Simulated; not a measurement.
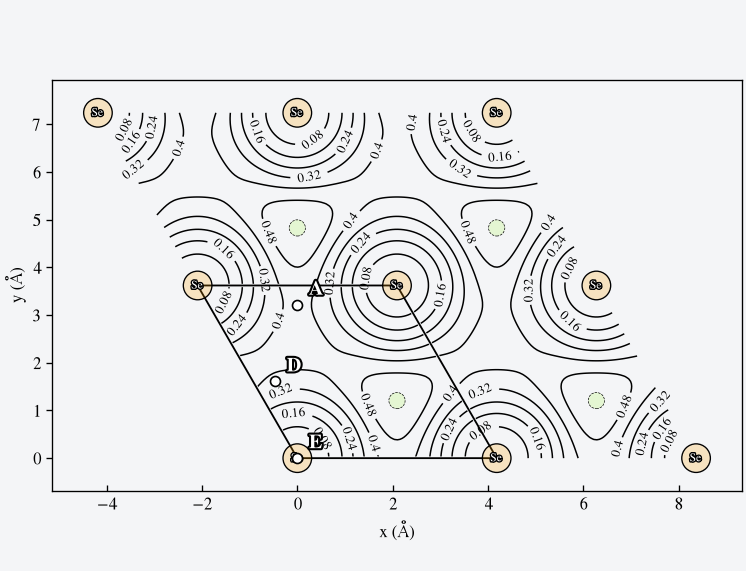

Cu on a MgSe(111) slab cut from the F-43m phase, its upper half relaxed before the scan (4 atoms of substrate and one adsorbate in a 1 × 1 cell). Cu is moved over the surface cell at a fixed height above a rigid substrate; the origin of the map has the adsorbate above Se4; the height is held at 2.50 Å. Places are given modulo a cell vector. The map is drawn in real space over the plane of the surface. The grid has 9 × 9 points; 19 points were computed and 62 follow by symmetry. Energies: eV, counted from the lowest grid point. With one adsorbate in each 1 × 1 cell, its nearest image is 4.2 Å away, so neighbouring adsorbates interact. At a fixed height the lowest place need not be the adsorption site. All numbers below come from an electronic-structure code, DFT PBE+D3(BJ), scalar-relativistic, plane waves, PAW. Settings: cutoff 420 eV, k-mesh 9×9×1, gaussian smearing 0.05 eV, spin-polarised.

Drawn: contour lines labelled in eV, labelled circles for the atoms of the top layer and small ones for the second layer, the outline of one cell of the 2 × 2 shown, lettered points. Between grid points the surface is interpolated.

**Is E the lowest point of the computed grid?**

Yes. E, at the top site over a surface Se atom, (0/9, 0/9) of the cell vectors, has the lowest energy of the grid.

**What kind of point is each of A, D, E: minimum, saddle, maximum or slope?**

A: saddle point; D: on a slope; E: minimum. (In these two coordinates alone; a stationary point may lie a little off the grid point.)

**Rank the lettered points by energy, lowest first.**

E (0.000 eV), D (0.374 eV), A (0.420 eV).

Run time: the run behind this (5 atoms in its input) took 40 min (wall time) on one thread of Intel Xeon 6975P-C (Granite Rapids). Launch command: `dft run input.yaml --threads 1 --pin off --max-ram 3072MiB --backend cpu --events-out ev --progress --plain --runs-dir out`. The host was shared, so the time is rough. The program was a development build.
